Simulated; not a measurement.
# Relaxation around B on the Si site in SiO₂

B on the Si site in SiO₂, a crystal with space group P3₁21: charge state +1, in a supercell of 72 atoms. The atoms were relaxed with r²SCAN.

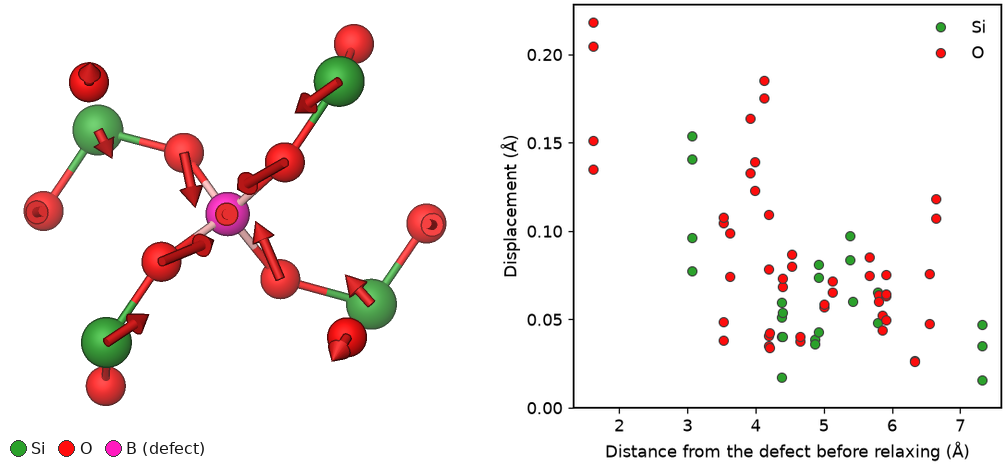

Left: the surroundings of the defect before relaxing, with arrows 7 times as long as the displacements. Right: how far each other atom moves.

The nearest neighbours of the B atom are four O. Their distance from it shrinks from 1.61 to 1.46 Å on average. The largest displacement of another atom is 0.22 Å; beyond 4.9 Å, half the shortest distance between a defect and its periodic image, no atom moves by more than 0.12 Å.

The run (relaxation of atoms, r2SCAN, Si23BO48, 72 atoms, charge +1, k-mesh 1×1×1, cutoff 500 eV) took 1.9 min on 8 threads of Arm Neoverse V2, shared host.
